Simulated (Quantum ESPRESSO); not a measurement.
# Neighbours in Ti₃Al, shell by shell

Ti₃Al in the hexagonal space group P6₃/mmc, with a = 5.615 Å and c = 4.569 Å. The picture shows the structure after relaxing cell and atoms with LDA in Quantum ESPRESSO.

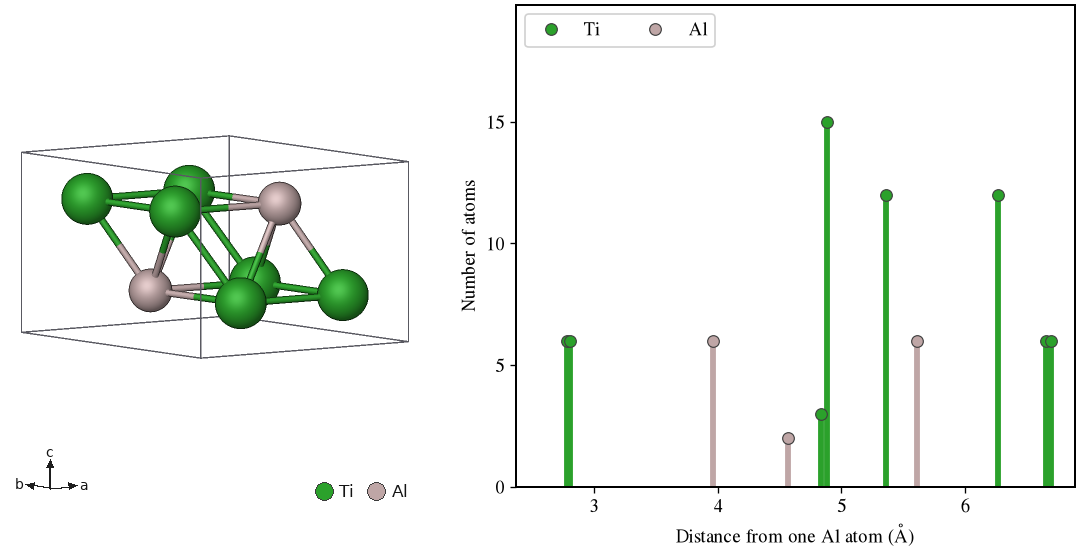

Counting outward from one Al, the atoms come in shells: 6 Ti at 2.78 Å, 6 Ti at 2.81 Å, 6 Al at 3.97 Å and 2 Al at 4.57 Å. A pair distribution function has its peaks at these distances, each broadened by the atoms' motion. The nearest other Al atoms lie 3.97 Å away, 1.42 times as far as the first shell.

```
distance (Å)  element  atoms
       2.784       Ti      6
       2.807       Ti      6
       3.966       Al      6
       4.569       Al      2
       4.833       Ti      3
       4.881       Ti     15
       5.363       Ti     12
       5.615       Al      6
       6.267       Ti     12
       6.651       Ti      6
       6.694       Ti      6
```

Whether Ti₃Al takes this structure at room conditions isn't tested here.

Cost of the run (Quantum ESPRESSO's pw.x, cell relaxation, LDA, Ti3Al, 8 atoms, k-mesh 6×6×6, cutoff 612.3 eV): 4.7 min of wall time on 4 MPI ranks of Arm Neoverse V1, shared host.

[This study's Quantum ESPRESSO runs used version 7.5.]
